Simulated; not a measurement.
YAs

Space group Fm-3m.

```yaml
crystal:
  lattice:
    - [5.81000, 0.00000, 0.00000]
    - [0.00000, 5.81000, 0.00000]
    - [0.00000, 0.00000, 5.81000]
  atoms:
    - { symbol: Y, position: [0.50000, 0.00000, 0.00000] }
    - { symbol: Y, position: [0.00000, 0.50000, 0.00000] }
    - { symbol: Y, position: [0.00000, 0.00000, 0.50000] }
    - { symbol: Y, position: [0.50000, 0.50000, 0.50000] }
    - { symbol: As, position: [0.00000, 0.00000, 0.00000] }
    - { symbol: As, position: [0.50000, 0.50000, 0.00000] }
    - { symbol: As, position: [0.50000, 0.00000, 0.50000] }
    - { symbol: As, position: [0.00000, 0.50000, 0.50000] }
```

Method: DFT PBE, scalar-relativistic, plane waves, PAW.

### What will a map of ρ − Σ ρ(atoms) show?

As–Y (2.90 Å): Δρ is +0.04 e/Å³ at the midpoint.
Over the whole cell, outside the masked cores, the largest gain, 0.06 e/Å³, lies 1.1 Å from an arsenic nucleus, and the largest loss lies at the edge of the masked core of Y.
In all about 0.24 e an atom is rearranged against the free atoms.
Bader charges: Y +1.72 and As −1.72 e.

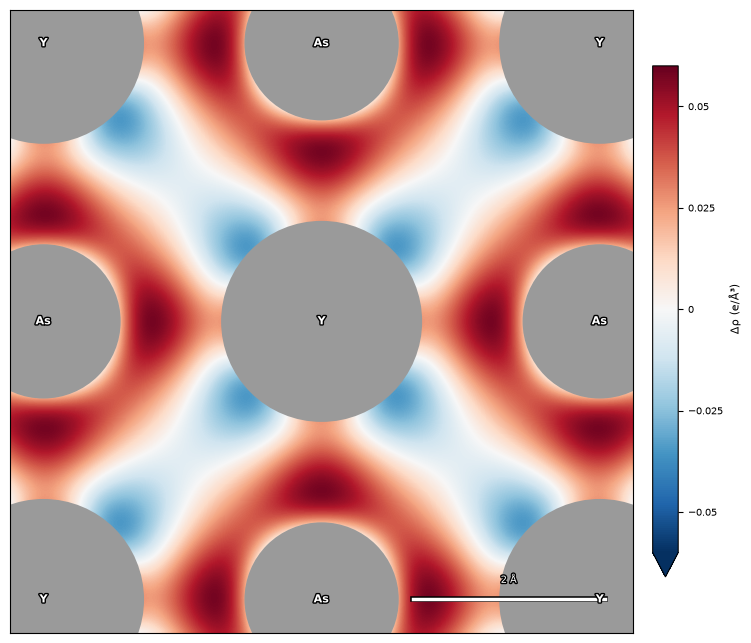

Computed deformation density: a map on the (001) plane of the conventional cell, with grey discs over the atomic cores.

Cores are masked to 1.0 Å (Y) and 0.8 Å (As).

In a PAW calculation such maps are meaningful between the atoms, not at the nuclei.

Cost of the run: 17 s on 1 thread of Arm Neoverse N1, with other jobs on the host, peak memory 0.34 GiB.
